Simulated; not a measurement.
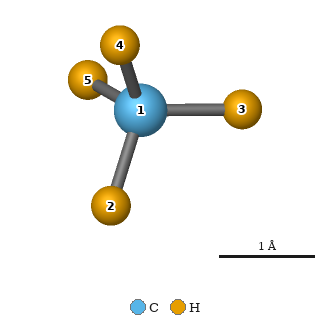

**Figure 1.** The structure as given in the input (ball-and-stick view, seen at a tilt; atoms are numbered from 1 in the order of the input). Bond lengths as drawn: C–H 1.09 Å.

Single-point calculation, with input and output: CH4

The run: single-point calculation of CH4. Method and program: RKS PBE0-D4/def2-TZVPPD.

The input adds 6 ghost centres (basis functions without nuclei or electrons, not drawn) at the places of a partner molecule, so the energy is that in the basis of the pair. The geometry: rigid move from PBE0-D4/def2-TZVP.

Log
```
Functional definition: PBE0
  name "PBE0"
  cite "Adamo & Barone, J. Chem. Phys. 110, 6158 (1999) doi:10.1063/1.478522"
  cite "Perdew, Burke & Ernzerhof, Phys. Rev. Lett. 77, 3865 (1996) doi:10.1103/PhysRevLett.77.3865"
  parent pbe
  parameter a = 0.25
  parameter kappa = 0.804
  parameter beta = 0.06672455060314922
  exchange = (1 - a)*pbe_x(kappa = kappa, mu = beta*pi^2/3) + a*exact_x
  correlation = pbe_c(beta = beta)
1081 factors; their error is unknown
mean field evaluation 1: about -1096.8835 eV, gradient 4.5e1 eV
mean field evaluation 2: about -1096.1839 eV, gradient 4.5e1 eV
mean field evaluation 4: about -1101.4027 eV, gradient 4.8e-2 eV
mean field evaluation 8: about -1101.3919 eV, gradient 6.8e-3 eV
mean field -1101.39189574 eV, -40.4754056184 hartree, gradient 8.5e-5 eV, S^2 0.000000; 0 other end points of the search recorded, 0 dependent functions left out
reference -1101.39191760 eV, -40.4754064215 hartree; 5, 5 occupied and 265, 265 virtual orbitals, 1081 factors
Total energy: -1101.41101006 eV, -40.4761080565 hartree
```

This output came from the following input.

Input file
```yaml
crystal:
  periodic: [false, false, false]
  atoms:
    - {symbol: C, position_ang: [0.052247, 0.094825, -2.050781]}
    - {symbol: H, position_ang: [-1.017608, -0.099566, -1.959051]}
    - {symbol: H, position_ang: [0.368829, 0.797581, -1.279544]}
    - {symbol: H, position_ang: [0.249054, 0.519348, -3.034764]}
    - {symbol: H, position_ang: [0.608308, -0.839025, -1.953207]}
basis:
  gaussian:
    orbitals: "def2-TZVPPD.json"
    ghost_atoms:
      - {symbol: N, position_ang: [-0.387417, -0.824913, 5.014415]}
      - {symbol: C, position_ang: [0.109531, 0.309527, 5.550639]}
      - {symbol: O, position_ang: [0.535810, 1.246000, 4.919135]}
      - {symbol: H, position_ang: [-0.421624, -0.924491, 4.013102]}
      - {symbol: H, position_ang: [-0.731108, -1.566027, 5.596717]}
      - {symbol: H, position_ang: [0.088974, 0.297881, 6.657470]}
hamiltonian: {xc: pbe0, dispersion: d4}
```

Run as:
```bash
dft run in.yaml --threads 4 --pin off --events-out ev --progress --plain --max-ram 9574MiB
```

Summary

```json
{"quantity": "outcome", "value": "converged"}
{"quantity": "total energy", "value": "−1101.4110 eV"}
{"quantity": "mean-field energy", "value": "−1101.3919 eV"}
{"quantity": "dispersion energy", "value": "−0.0191 eV"}
{"quantity": "SCF solution under orbital rotations", "value": "stable"}
{"quantity": "hardware", "value": "4 threads of AMD EPYC, 15 GiB of memory available, shared host"}
{"quantity": "peak memory", "value": "0.58 GiB"}
```

Cost: the PBE0-D4/def2-TZVPPD run behind this (5 atoms in its input) took 0.45 s on 4 threads of AMD EPYC 9R45. The machine was shared, and the program was a development build.
